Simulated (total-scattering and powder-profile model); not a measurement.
# How small crystallites broaden the lines of Rb₂CoS₂

Rb₂CoS₂ in the orthorhombic space group Ibam; a = 7.058 Å, b = 13.250 Å and c = 6.094 Å (computed by DFT). The lines were simulated for Cu Kα₁ and Kα₂ radiation with everything equal but the crystallites: large ones, ones of 12 nm and 5 nm, and ones with a microstrain of 0.4 %. The left panel shows the shape that the simulation gives one line, without its neighbours; the right one shows the widths of all lines. All widths are those of the Kα₁ line alone; the Kα₂ line beside it widens the peak that is measured.

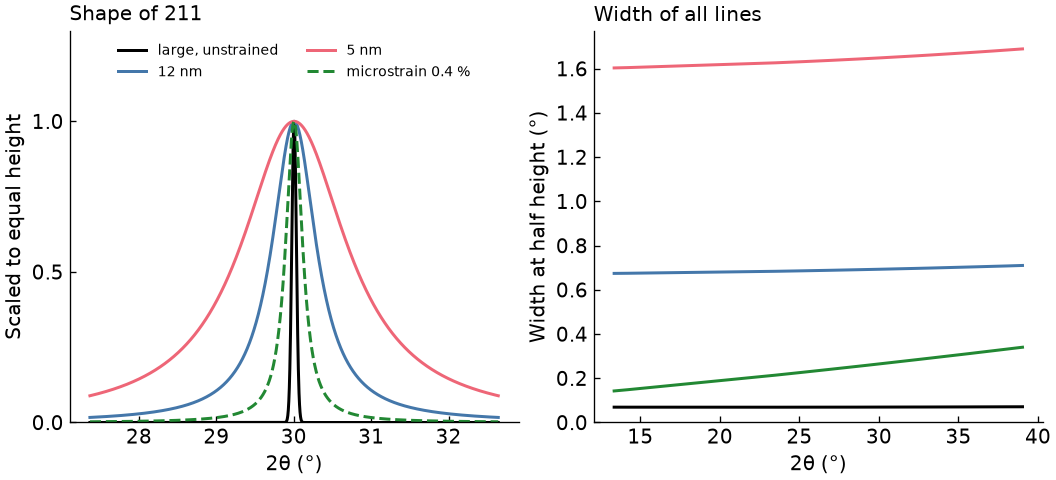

(211) at 30.0° is 0.070° wide for large, unstrained crystallites, which is the instrument's share, and 1.649° for crystallites of 5 nm. Scherrer's formula D = 0.9λ/(β cos θ), with the difference of 1.579° as β, gives 5.2 nm, close to the 5 nm put in. Microstrain, a spread of the lattice constants, broadens lines by 4ε tan θ and so acts most at high angles (0.143° to 0.340° wide over this range at 0.4 %), while the size broadens them by 1/cos θ, nearly evenly at low angles. That difference tells the two apart. The structure is taken as given: this run doesn't tell whether it is the form that the compound takes at room conditions.
